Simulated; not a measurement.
# C₃H₁₂AlN: single points with varied inputs

Aim: run C₃H₁₂AlN under a spread of inputs, and see what each costs and gives.

Computed with an electronic-structure code, Gaussian basis. Level: the settings change from run to run.

### Step 1. The relaxed structure

The geometry comes from an earlier relaxation with PBE0-D4 in a triple-zeta def2 set; it is a stationary point, not always the lowest conformer.

17 atoms, charge 0, spin multiplicity 1.

Atoms are counted from 1 here; the program's logs count them from 0.

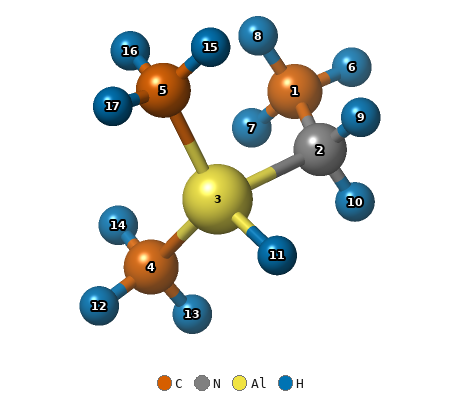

The structure; carbon orange, nitrogen grey, aluminium yellow, hydrogen blue; atoms are numbered from 1 in the order of the file.

### Step 2. r2SCAN0/pcseg-2

Set apart from the defaults: a grid of angular degree 23, the search for lower states set to full.

Input file in.yaml:

```yaml
crystal:
  periodic: [false, false, false]
  atoms:
    - {symbol: C, position_ang: [0.363760, 1.043667, -1.626772]}
    - {symbol: N, position_ang: [1.034184, 0.939294, -0.323662]}
    - {symbol: Al, position_ang: [0.165461, -0.355253, 1.025504]}
    - {symbol: C, position_ang: [0.290787, -2.080368, 0.063987]}
    - {symbol: C, position_ang: [-1.628290, 0.448412, 1.255165]}
    - {symbol: H, position_ang: [0.866765, 1.741740, -2.299576]}
    - {symbol: H, position_ang: [0.336240, 0.056892, -2.087339]}
    - {symbol: H, position_ang: [-0.662328, 1.373195, -1.468176]}
    - {symbol: H, position_ang: [1.078305, 1.848633, 0.126400]}
    - {symbol: H, position_ang: [1.996795, 0.638425, -0.443088]}
    - {symbol: H, position_ang: [1.222399, -0.116917, 2.222226]}
    - {symbol: H, position_ang: [-0.001191, -2.905624, 0.723091]}
    - {symbol: H, position_ang: [1.307706, -2.309594, -0.275652]}
    - {symbol: H, position_ang: [-0.368587, -2.138408, -0.809341]}
    - {symbol: H, position_ang: [-1.591487, 1.510092, 1.526225]}
    - {symbol: H, position_ang: [-2.260714, 0.357959, 0.364822]}
    - {symbol: H, position_ang: [-2.168706, -0.052345, 2.066287]}
basis:
  gaussian: {orbitals: pcseg-2, final_grid: {core_spheres: 8, valence_spheres: 7, degree: 23}}
hamiltonian: {xc: {name: r2SCAN0}}
scf: {lower_state_search: full}
output: {forces: true}
```

Run with:

```console
$ dft run in.yaml --threads 4 --pin off --events-out ev --progress --plain --max-ram 11315MiB
```

Standard output, cut to the lines that bear on the results:

```text
Functional definition: r2SCAN0
  name "r2SCAN0"
  cite "Bursch, Neugebauer, Ehlert & Grimme, J. Chem. Phys. 156, 134105 (2022) doi:10.1063/5.0086040"
  cite "Furness, Kaplan, Ning, Perdew & Sun, J. Phys. Chem. Lett. 11, 8208 (2020) doi:10.1021/acs.jpclett.0c02405"
  cite "Furness, Kaplan, Ning, Perdew & Sun, J. Phys. Chem. Lett. 11, 9248 (2020) doi:10.1021/acs.jpclett.0c03077"
  parent r2scan
[...]
1530 factors; their error is unknown
[...]
mean field -11392.68174212 eV, -418.6733317860 hartree, gradient 4.7e-5 eV, S^2 0.000000; 0 other end points of the search recorded, 0 dependent functions left out
[...]
reference -11392.68175652 eV, -418.6733323151 hartree; 25, 25 occupied and 297, 297 virtual orbitals, 1530 factors
Total energy: -11392.68175652 eV, -418.6733323151 hartree
Atom 0 at     0.363760     1.043667    -1.626772 Å, force    -0.084915     0.000491    -0.138105 eV/Å
Atom 1 at     1.034184     0.939294    -0.323662 Å, force     0.169857     0.070607     0.123735 eV/Å
Atom 2 at     0.165461    -0.355253     1.025504 Å, force     0.018753     0.040454    -0.055907 eV/Å
Atom 3 at     0.290787    -2.080368     0.063987 Å, force    -0.000671    -0.053778    -0.010927 eV/Å
Atom 4 at    -1.628290     0.448412     1.255165 Å, force    -0.050112     0.010861     0.019675 eV/Å
Atom 5 at     0.866765     1.741740    -2.299576 Å, force    -0.091619    -0.133219     0.135514 eV/Å
Atom 6 at     0.336240     0.056892    -2.087339 Å, force     0.010897     0.185808     0.087565 eV/Å
Atom 7 at    -0.662328     1.373195    -1.468176 Å, force     0.195543    -0.057680    -0.026960 eV/Å
Atom 8 at     1.078305     1.848633     0.126400 Å, force    -0.001894    -0.224116    -0.127596 eV/Å
Atom 9 at     1.996795     0.638425    -0.443088 Å, force    -0.240693     0.090530     0.020425 eV/Å
Atom 10 at     1.222399    -0.116917     2.222226 Å, force    -0.072663    -0.021764    -0.070840 eV/Å
Atom 11 at    -0.001191    -2.905624     0.723091 Å, force     0.051210     0.122859    -0.117801 eV/Å
Atom 12 at     1.307706    -2.309594    -0.275652 Å, force    -0.166393     0.029819     0.048535 eV/Å
Atom 13 at    -0.368587    -2.138408    -0.809341 Å, force     0.108162    -0.000563     0.141052 eV/Å
Atom 14 at    -1.591487     1.510092     1.526225 Å, force    -0.015329    -0.169059    -0.045677 eV/Å
Atom 15 at    -2.260714     0.357959     0.364822 Å, force     0.094370     0.017126     0.149665 eV/Å
Atom 16 at    -2.168706    -0.052345     2.066287 Å, force     0.075498     0.091625    -0.132353 eV/Å
Dipole moment:     0.356935     0.641729    -0.787537 e Å
```

It took 6 s on 4 threads of Arm Neoverse V2, shared host; peak memory 1.1 GiB.

Largest force 0.258 eV/Å, dipole 5.17 D.

### Step 3. SVWN5/6-31G*

Options: atoms shaken by 0.15 Å, a grid of angular degree 47, finite nuclei.

Input file in.yaml:

```yaml
crystal:
  periodic: [false, false, false]
  atoms:
    - {symbol: C, position_ang: [0.063927, 1.208535, -1.593940]}
    - {symbol: N, position_ang: [0.954452, 0.876970, -0.265852]}
    - {symbol: Al, position_ang: [-0.102634, -0.397902, 0.936209]}
    - {symbol: C, position_ang: [0.363470, -2.135554, 0.261345]}
    - {symbol: C, position_ang: [-1.677911, 0.486150, 1.472999]}
    - {symbol: H, position_ang: [0.880476, 1.858767, -2.429851]}
    - {symbol: H, position_ang: [0.287393, -0.249083, -2.152776]}
    - {symbol: H, position_ang: [-0.714295, 1.441516, -1.349142]}
    - {symbol: H, position_ang: [1.134888, 1.984903, 0.091733]}
    - {symbol: H, position_ang: [2.314224, 0.396152, -0.366107]}
    - {symbol: H, position_ang: [1.090192, -0.051671, 2.173220]}
    - {symbol: H, position_ang: [0.142668, -2.790430, 0.964447]}
    - {symbol: H, position_ang: [1.240958, -2.059925, -0.294305]}
    - {symbol: H, position_ang: [-0.656789, -2.304593, -0.784717]}
    - {symbol: H, position_ang: [-1.604729, 1.671731, 1.438758]}
    - {symbol: H, position_ang: [-2.261418, 0.111889, 0.219881]}
    - {symbol: H, position_ang: [-2.151113, 0.044355, 2.118538]}
basis:
  gaussian: {orbitals: "6-31G*", final_grid: {core_spheres: 20, valence_spheres: 16, degree: 47}, nuclear_model: gaussian}
hamiltonian: {xc: {name: SVWN5}}
output: {forces: true}
```

Same command.

Standard output, cut to the lines that bear on the results:

```text
Functional definition: SVWN5
  name "SVWN5"
  cite "Dirac, Proc. Camb. Phil. Soc. 26, 376 (1930) doi:10.1017/S0305004100016108"
  cite "Slater, Phys. Rev. 81, 385 (1951) doi:10.1103/PhysRev.81.385"
  cite "Vosko, Wilk & Nusair, Can. J. Phys. 58, 1200 (1980) doi:10.1139/p80-159"
[...]
1429 factors; their error is unknown
[...]
mean field -11310.04365398 eV, -415.6364380608 hartree, gradient 2.5e-5 eV, S^2 0.000000; 1 other end points of the search recorded, 0 dependent functions left out
[...]
reference -11310.04369490 eV, -415.6364395648 hartree; 25, 25 occupied and 78, 78 virtual orbitals, 1429 factors
Total energy: -11310.04369490 eV, -415.6364395648 hartree
Atom 0 at     0.063927     1.208535    -1.593940 Å, force    23.918194    -9.148042    -7.415843 eV/Å
Atom 1 at     0.954452     0.876970    -0.265852 Å, force     2.080083     3.332674    -0.956913 eV/Å
[...]
Atom 7 at    -0.714295     1.441516    -1.349142 Å, force   -16.968507     5.125817     4.933503 eV/Å
Atom 8 at     1.134888     1.984903     0.091733 Å, force    -0.284021    -3.685546    -0.379687 eV/Å
Atom 9 at     2.314224     0.396152    -0.366107 Å, force    -4.824464     1.651650    -0.089706 eV/Å
Atom 10 at     1.090192    -0.051671     2.173220 Å, force    -0.297462    -0.248972    -0.421962 eV/Å
Atom 11 at     0.142668    -2.790430     0.964447 Å, force    -0.510275    -4.090188     3.322829 eV/Å
Atom 12 at     1.240958    -2.059925    -0.294305 Å, force     2.126489    -0.566378    -0.805777 eV/Å
Atom 13 at    -0.656789    -2.304593    -0.784717 Å, force     2.775736     0.134173     2.784807 eV/Å
Atom 14 at    -1.604729     1.671731     1.438758 Å, force    -0.454305    -2.351268     0.356607 eV/Å
Atom 15 at    -2.261418     0.111889     0.219881 Å, force     0.848780     1.257510     3.351305 eV/Å
Atom 16 at    -2.151113     0.044355     2.118538 Å, force    -6.052922    -4.634432     7.716071 eV/Å
Dipole moment:     0.281132     0.632469    -0.861686 e Å
```

Run time: 1.5 s. Hardware: 4 threads of Arm Neoverse V2, shared host.

Largest force 26.660 eV/Å, dipole 5.31 D.

### Step 4. wB97M-V/ANO-RCC-VTZP

Set apart from the defaults: density fitting with cc-pVTZ-jkfit, relativity set to none.

Input file in.yaml:

```yaml
crystal:
  periodic: [false, false, false]
  atoms:
    - {symbol: C, position_ang: [0.363760, 1.043667, -1.626772]}
    - {symbol: N, position_ang: [1.034184, 0.939294, -0.323662]}
    - {symbol: Al, position_ang: [0.165461, -0.355253, 1.025504]}
    - {symbol: C, position_ang: [0.290787, -2.080368, 0.063987]}
    - {symbol: C, position_ang: [-1.628290, 0.448412, 1.255165]}
    - {symbol: H, position_ang: [0.866765, 1.741740, -2.299576]}
    - {symbol: H, position_ang: [0.336240, 0.056892, -2.087339]}
    - {symbol: H, position_ang: [-0.662328, 1.373195, -1.468176]}
    - {symbol: H, position_ang: [1.078305, 1.848633, 0.126400]}
    - {symbol: H, position_ang: [1.996795, 0.638425, -0.443088]}
    - {symbol: H, position_ang: [1.222399, -0.116917, 2.222226]}
    - {symbol: H, position_ang: [-0.001191, -2.905624, 0.723091]}
    - {symbol: H, position_ang: [1.307706, -2.309594, -0.275652]}
    - {symbol: H, position_ang: [-0.368587, -2.138408, -0.809341]}
    - {symbol: H, position_ang: [-1.591487, 1.510092, 1.526225]}
    - {symbol: H, position_ang: [-2.260714, 0.357959, 0.364822]}
    - {symbol: H, position_ang: [-2.168706, -0.052345, 2.066287]}
basis:
  gaussian: {orbitals: ANO-RCC-VTZP, fitting: {mean_field: cc-pVTZ-jkfit}}
hamiltonian: {xc: {name: wB97M-V}, pseudopotentials: {relativity: none}}
output: {forces: true}
```

Launched as before.

Standard output, cut to the lines that bear on the results:

```text
Functional definition: wB97M-V
  name "wB97M-V"
  cite "Mardirossian & Head-Gordon, J. Chem. Phys. 144, 214110 (2016) doi:10.1063/1.4952647"
  cite "Becke, J. Chem. Phys. 107, 8554 (1997) doi:10.1063/1.475007"
  cite "Vydrov & Van Voorhis, J. Chem. Phys. 133, 244103 (2010) doi:10.1063/1.3521275"
  # Of w^i u^j: cxij and so on, Table III.
[...]
  gx(w, u) = 1 - cx + cx01*u + cx10*w
  gss(w, u) = css00 + css04*u^4 + css10*w + css20*w^2 + css43*w^4*u^3
  gos(w, u) = cos00 + cos10*w + (cos20 + cos21*u)*w^2 + (cos60 + cos61*u)*w^6
[...]
      + integral(e_c_pw_mod_opposite_spin*gos(b97_w_opposite, b97_u_opposite)) + vv10(b, c)
797 factors; integrals over basis functions are off by at most 1.2e0 eV
797 factors; integrals over basis functions are off by at most 1.5e-3 eV
[...]
WARN: the results are in doubt because the basis set is contracted for relativity, which is off
[...]
Atom 7 at    -0.662328     1.373195    -1.468176 Å, force     0.086368    -0.027672    -0.012474 eV/Å
Atom 8 at     1.078305     1.848633     0.126400 Å, force     0.006594    -0.029503    -0.019583 eV/Å
Atom 9 at     1.996795     0.638425    -0.443088 Å, force    -0.030379     0.019190     0.003296 eV/Å
Atom 10 at     1.222399    -0.116917     2.222226 Å, force    -0.077357    -0.016669    -0.089230 eV/Å
Atom 11 at    -0.001191    -2.905624     0.723091 Å, force     0.021274     0.056310    -0.048904 eV/Å
Atom 12 at     1.307706    -2.309594    -0.275652 Å, force    -0.062990     0.015978     0.017702 eV/Å
Atom 13 at    -0.368587    -2.138408    -0.809341 Å, force     0.042894     0.002960     0.052928 eV/Å
Atom 14 at    -1.591487     1.510092     1.526225 Å, force    -0.002151    -0.064110    -0.020272 eV/Å
Atom 15 at    -2.260714     0.357959     0.364822 Å, force     0.038933     0.007994     0.055390 eV/Å
Atom 16 at    -2.168706    -0.052345     2.066287 Å, force     0.035869     0.037526    -0.057646 eV/Å
Dipole moment:     0.347432     0.632404    -0.783035 e Å
In doubt: the basis set is contracted for relativity, which is off
```

Wall time 23 s (4 threads of Arm Neoverse V2, shared host); peak memory 1.6 GiB.

Largest force 0.325 eV/Å, dipole 5.11 D. The log holds a warning on this run.

### Step 5. PBE/6-31++G**

Set apart from the defaults: atoms shaken by 0.03 Å, D4 dispersion.

Input file in.yaml:

```yaml
crystal:
  periodic: [false, false, false]
  atoms:
    - {symbol: C, position_ang: [0.373616, 1.029855, -1.598954]}
    - {symbol: N, position_ang: [1.025382, 0.920131, -0.317234]}
    - {symbol: Al, position_ang: [0.150655, -0.352064, 1.054685]}
    - {symbol: C, position_ang: [0.325988, -2.054488, 0.108223]}
    - {symbol: C, position_ang: [-1.617128, 0.488034, 1.246213]}
    - {symbol: H, position_ang: [0.843923, 1.729156, -2.296870]}
    - {symbol: H, position_ang: [0.317471, 0.049875, -2.082045]}
    - {symbol: H, position_ang: [-0.703311, 1.355577, -1.523942]}
    - {symbol: H, position_ang: [1.105234, 1.860055, 0.090058]}
    - {symbol: H, position_ang: [1.985938, 0.617680, -0.470553]}
    - {symbol: H, position_ang: [1.244369, -0.165654, 2.188971]}
    - {symbol: H, position_ang: [-0.032836, -2.852150, 0.668643]}
    - {symbol: H, position_ang: [1.290335, -2.295484, -0.215579]}
    - {symbol: H, position_ang: [-0.347037, -2.103881, -0.817851]}
    - {symbol: H, position_ang: [-1.651329, 1.550375, 1.509999]}
    - {symbol: H, position_ang: [-2.223049, 0.403957, 0.392012]}
    - {symbol: H, position_ang: [-2.153743, -0.062748, 2.067330]}
basis:
  gaussian: {orbitals: "6-31++G**"}
hamiltonian: {xc: {name: PBE}, dispersion: d4}
output: {forces: true}
```

Launched as before.

Standard output, cut to the lines that bear on the results:

```text
Functional definition: PBE
  name "PBE"
  cite "Perdew, Burke & Ernzerhof, Phys. Rev. Lett. 77, 3865 (1996) doi:10.1103/PhysRevLett.77.3865"
  parent pbe
[...]
1767 factors; their error is unknown
[...]
mean field -11383.80865166 eV, -418.3472517259 hartree, gradient 3.8e-5 eV, S^2 0.000000; 0 other end points of the search recorded, 0 dependent functions left out
[...]
reference -11383.80874377 eV, -418.3472551109 hartree; 25, 25 occupied and 146, 146 virtual orbitals, 1767 factors
Total energy: -11384.13859944 eV, -418.3593770830 hartree
Atom 0 at     0.373616     1.029855    -1.598954 Å, force    -1.794797     0.147389    -1.352077 eV/Å
Atom 1 at     1.025382     0.920131    -0.317234 Å, force     0.288523     0.524998     0.573566 eV/Å
Atom 2 at     0.150655    -0.352064     1.054685 Å, force     0.133844     0.189547    -0.049515 eV/Å
[...]
Atom 7 at    -0.703311     1.355577    -1.523942 Å, force     0.767195    -0.157784     0.388859 eV/Å
Atom 8 at     1.105234     1.860055     0.090058 Å, force    -0.007133    -0.058650     0.219863 eV/Å
Atom 9 at     1.985938     0.617680    -0.470553 Å, force     0.387391    -0.195918     0.095971 eV/Å
Atom 10 at     1.244369    -0.165654     2.188971 Å, force     0.267237     0.152885     0.450665 eV/Å
Atom 11 at    -0.032836    -2.852150     0.668643 Å, force    -0.698011    -1.952309     1.569052 eV/Å
Atom 12 at     1.290335    -2.295484    -0.215579 Å, force     2.092058    -0.465003    -0.592654 eV/Å
Atom 13 at    -0.347037    -2.103881    -0.817851 Å, force     0.627940     0.205469     0.685155 eV/Å
Atom 14 at    -1.651329     1.550375     1.509999 Å, force     0.199379     0.296796     0.282726 eV/Å
Atom 15 at    -2.223049     0.403957     0.392012 Å, force    -1.156000    -0.369818    -1.680405 eV/Å
Atom 16 at    -2.153743    -0.062748     2.067330 Å, force     0.150855     0.349706    -0.356472 eV/Å
Dipole moment:     0.317944     0.607070    -0.758880 e Å
```

Run time: 2.1 s. Hardware: 4 threads of Arm Neoverse V2, shared host.

Largest force 3.380 eV/Å, dipole 4.91 D.

### Step 6. B3LYP/x2c-TZVPPall

Set apart from the defaults: unrestricted orbitals, atoms shaken by 0.08 Å.

Input file in.yaml:

```yaml
crystal:
  periodic: [false, false, false]
  atoms:
    - {symbol: C, position_ang: [0.430159, 0.982723, -1.589148]}
    - {symbol: N, position_ang: [1.123445, 0.932492, -0.227074]}
    - {symbol: Al, position_ang: [0.183666, -0.370789, 0.917112]}
    - {symbol: C, position_ang: [0.303986, -2.169361, 0.177161]}
    - {symbol: C, position_ang: [-1.884662, 0.362363, 1.105278]}
    - {symbol: H, position_ang: [0.885531, 1.772565, -2.333111]}
    - {symbol: H, position_ang: [0.445883, 0.024025, -2.060945]}
    - {symbol: H, position_ang: [-0.691501, 1.370295, -1.462186]}
    - {symbol: H, position_ang: [1.166850, 1.785626, 0.080443]}
    - {symbol: H, position_ang: [1.909251, 0.601173, -0.519982]}
    - {symbol: H, position_ang: [1.339483, -0.119284, 2.174751]}
    - {symbol: H, position_ang: [0.055995, -2.666279, 0.731350]}
    - {symbol: H, position_ang: [1.212051, -2.313934, -0.211321]}
    - {symbol: H, position_ang: [-0.331344, -2.160205, -0.793123]}
    - {symbol: H, position_ang: [-1.470662, 1.461791, 1.634462]}
    - {symbol: H, position_ang: [-2.311219, 0.334883, 0.322652]}
    - {symbol: H, position_ang: [-2.280416, -0.070083, 2.006195]}
basis:
  gaussian: {orbitals: x2c-TZVPPall}
magnetization: {spin_polarized: true, initial_magnetization: 0}
hamiltonian: {xc: {name: B3LYP}}
```

Same command.

Standard output, cut to the lines that bear on the results:

```text
Functional definition: B3LYP
  name "B3LYP"
  cite "Stephens, Devlin, Chabalowski & Frisch, J. Phys. Chem. 98, 11623 (1994) doi:10.1021/j100096a001"
  cite "Becke, Phys. Rev. A 38, 3098 (1988) doi:10.1103/PhysRevA.38.3098"
  cite "Lee, Yang & Parr, Phys. Rev. B 37, 785 (1988) doi:10.1103/PhysRevB.37.785"
  cite "Vosko, Wilk & Nusair, Can. J. Phys. 58, 1200 (1980) doi:10.1139/p80-159"
[...]
1689 factors; their error is unknown
[...]
mean field -11405.41100549 eV, -419.1411235864 hartree, gradient 6.1e-6 eV, S^2 0.000000; 0 other end points of the search recorded, 0 dependent functions left out
reference -11405.41133993 eV, -419.1411358769 hartree; 25, 25 occupied and 309, 309 virtual orbitals, 1689 factors
Total energy: -11405.41133993 eV, -419.1411358769 hartree
Relativity: scalar
```

It took 8.5 s on 4 threads of Arm Neoverse V2, shared host; peak memory 1.4 GiB.

⟨S²⟩ 0.000.

### Step 7. CAM-B3LYP/aug-cc-pVTZ

This run has atoms shaken by 0.08 Å.

Input file in.yaml:

```yaml
crystal:
  periodic: [false, false, false]
  atoms:
    - {symbol: C, position_ang: [0.314988, 1.035695, -1.683855]}
    - {symbol: N, position_ang: [0.990947, 1.017902, -0.263711]}
    - {symbol: Al, position_ang: [0.284986, -0.402517, 1.122944]}
    - {symbol: C, position_ang: [0.158465, -2.056367, 0.237234]}
    - {symbol: C, position_ang: [-1.662744, 0.370060, 1.293206]}
    - {symbol: H, position_ang: [0.724431, 1.819624, -2.246515]}
    - {symbol: H, position_ang: [0.205037, 0.268655, -2.205246]}
    - {symbol: H, position_ang: [-0.671227, 1.361808, -1.487517]}
    - {symbol: H, position_ang: [1.179448, 1.831199, 0.201188]}
    - {symbol: H, position_ang: [2.094183, 0.563719, -0.366667]}
    - {symbol: H, position_ang: [1.283568, -0.189687, 2.330651]}
    - {symbol: H, position_ang: [-0.006357, -2.839513, 0.680805]}
    - {symbol: H, position_ang: [1.280009, -2.407567, -0.331489]}
    - {symbol: H, position_ang: [-0.417847, -2.153811, -0.773809]}
    - {symbol: H, position_ang: [-1.555653, 1.549176, 1.475299]}
    - {symbol: H, position_ang: [-2.261905, 0.383608, 0.404698]}
    - {symbol: H, position_ang: [-2.127653, -0.134863, 2.071786]}
basis:
  gaussian: {orbitals: aug-cc-pVTZ}
hamiltonian: {xc: {name: CAM-B3LYP}}
output: {forces: true}
```

The command is unchanged.

Standard output, cut to the lines that bear on the results:

```text
Functional definition: CAM-B3LYP
  name "CAM-B3LYP"
  cite "Yanai, Tew & Handy, Chem. Phys. Lett. 393, 51 (2004) doi:10.1016/j.cplett.2004.06.011"
  cite "Iikura, Tsuneda, Yanai & Hirao, J. Chem. Phys. 115, 3540 (2001) doi:10.1063/1.1383587"
  cite "Becke, Phys. Rev. A 38, 3098 (1988) doi:10.1103/PhysRevA.38.3098"
  cite "Lee, Yang & Parr, Phys. Rev. B 37, 785 (1988) doi:10.1103/PhysRevB.37.785"
  cite "Vosko, Wilk & Nusair, Can. J. Phys. 58, 1200 (1980) doi:10.1139/p80-159"
[...]
  # Exact exchange under (alpha + beta erf(omega r))/r, Becke's under what is left of 1/r.
[...]
1919 factors; their error is unknown
883 factors; integrals over basis functions are off by at most 2.0e-5 eV
[...]
mean field -11390.77888218 eV, -418.6034029730 hartree, gradient 2.8e-5 eV, S^2 0.000000; 0 other end points of the search recorded, 0 dependent functions left out
[...]
Atom 7 at    -0.671227     1.361808    -1.487517 Å, force    -1.169916     0.350941     0.416859 eV/Å
Atom 8 at     1.179448     1.831199     0.201188 Å, force    -0.050362     3.094461     0.737211 eV/Å
Atom 9 at     2.094183     0.563719    -0.366667 Å, force    -4.003534     1.721806     0.115395 eV/Å
Atom 10 at     1.283568    -0.189687     2.330651 Å, force     0.208626     0.081867     0.040674 eV/Å
Atom 11 at    -0.006357    -2.839513     0.680805 Å, force    -2.068395    -8.198869     5.138436 eV/Å
Atom 12 at     1.280009    -2.407567    -0.331489 Å, force    -2.511945     1.142860     1.774674 eV/Å
Atom 13 at    -0.417847    -2.153811    -0.773809 Å, force     0.367560     0.613592     1.907074 eV/Å
Atom 14 at    -1.555653     1.549176     1.475299 Å, force    -0.351113    -2.411972     0.321428 eV/Å
Atom 15 at    -2.261905     0.383608     0.404698 Å, force    -0.345634    -0.600283    -0.570311 eV/Å
Atom 16 at    -2.127653    -0.134863     2.071786 Å, force    -1.209128    -0.481927     1.521743 eV/Å
Dipole moment:     0.503860     0.545871    -0.837915 e Å
```

It took 21 s on 4 threads of Arm Neoverse V2, shared host; peak memory 4.1 GiB.

Largest force 11.813 eV/Å, dipole 5.38 D.

(Part 1 of 2 ends here.)
